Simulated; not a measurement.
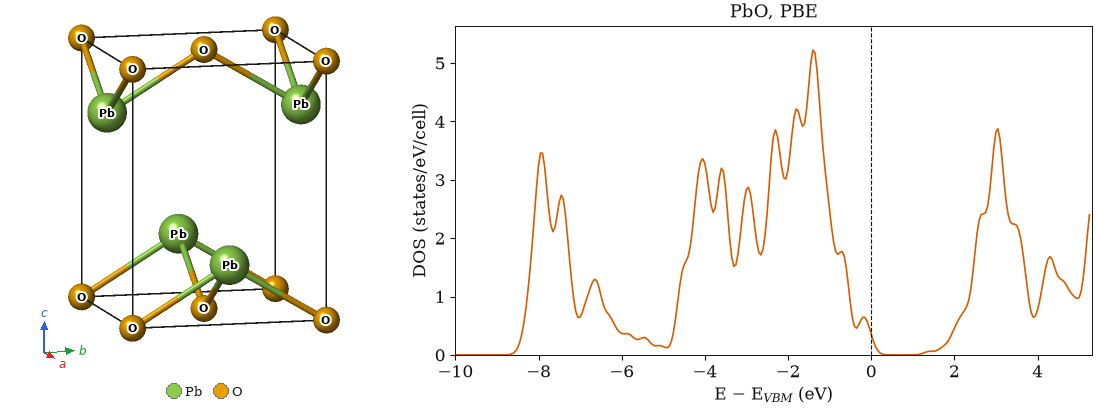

Density of states, beside the structure. Energies are counted from the top of the valence band. The curve is built from the levels of the k mesh with Gaussians 0.3 eV wide, which also blur the band edges.

This input was run:

```
crystal:
  lattice:
    - [3.9804039055, 0.0, 0.0]
    - [0.0, 3.9804039055, 0.0]
    - [0.0, 0.0, 5.2104512555]
  atoms:
    - { symbol: Pb, position: [0.0, 0.5, 0.2281265129] }
    - { symbol: Pb, position: [0.5, 0.0, 0.7718734871] }
    - { symbol: O, position: [0.0, 0.0, 0.0] }
    - { symbol: O, position: [0.5, 0.5, 0.0] }
kpoints:
  mp_grid: { grid: [6, 6, 6] }
  band_path:
    path:
      - [0.0, 0.0, 0.0]
      - [0.0, 0.5, 0.0]
      - [0.5, 0.5, 0.0]
      - [0.0, 0.0, 0.5]
      - [0.0, 0.5, 0.5]
      - [0.5, 0.5, 0.5]
      - [-0.0625, -0.057292, 0.0]
    npoints: 1
hamiltonian:
  xc: pbe
scf:
  occupations: { method: fermi_dirac, width: 0.02 }
  n_extra_bands: 5
output:
  forces: true
  stress: true
  eigenvalues: true
```

Command:
```bash
dft run input.yaml --threads 4 --pin off --max-ram 5529MiB --backend cpu --events-out ev --progress --plain --runs-dir out
```

**Is there a gap at the Fermi level, and how wide?**

There is a gap; over the k points computed it is 1.39 eV (indirect; the smallest direct gap is 2.21 eV).

**Where is the tallest peak of the filled states in the window?**

Within the window shown, the tallest peak of the filled states lies 1.4 eV under the valence-band top, at about 5.2 states per eV and cell.

**How wide is the upper valence band?**

The upper group of valence states starts about 8.5 eV under the valence-band top, with a gap beneath it; it holds about 16 electrons a cell.

The atoms aren't at rest in this cell (largest force 0.4 eV/Å), so the relaxed material can differ. Spin-orbit coupling is left out, which matters for Pb.

Run time: the PBE single point behind this (4 atoms in its input) took 1.3 s of wall time on 4 threads of Arm Neoverse V2. The host was shared with other jobs. The program was a development build.
